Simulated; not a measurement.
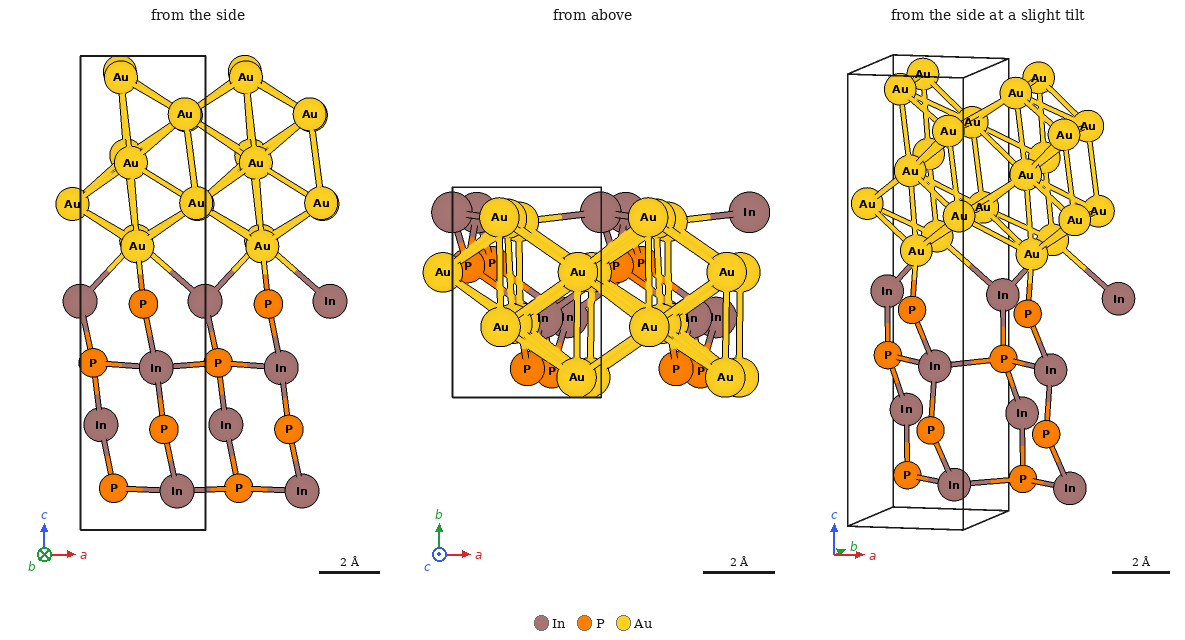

A ball-and-stick picture of a periodic stack of two materials, seen from the side, from above and from the side at a slight tilt; the box is the simulation cell in a reduced setting, and 2×1 cells are drawn in the plane (a layer on the cell's face shows at both ends).

Q: Give the two components and their Miller indices.

A: InP (1 1 0) (F-43m, 8 atoms) and Au (1 1 0) (Fm-3m, 10 atoms).

Q: Give the in-plane cell and the period of the stack.

A: The in-plane vectors are 4.21 and 5.96 Å long, those of InP, to which Au is strained; the stack repeats after 16.0 Å.

The atoms and the stacking vector were relaxed with the program, DFT PBE, scalar-relativistic, plane waves, PAW, the in-plane cell held. The two parents, named as they started, are listed structures, not always the stable forms, and thin layers can change their stacking on relaxation.

Timing: the PBE cell relaxation behind this (18 atoms in its input) took 26 min of wall time on 4 threads of Intel Xeon Platinum 8488C (Sapphire Rapids), with a peak memory of 3 GiB. The host was shared, so the time is rough. The program was a development build.
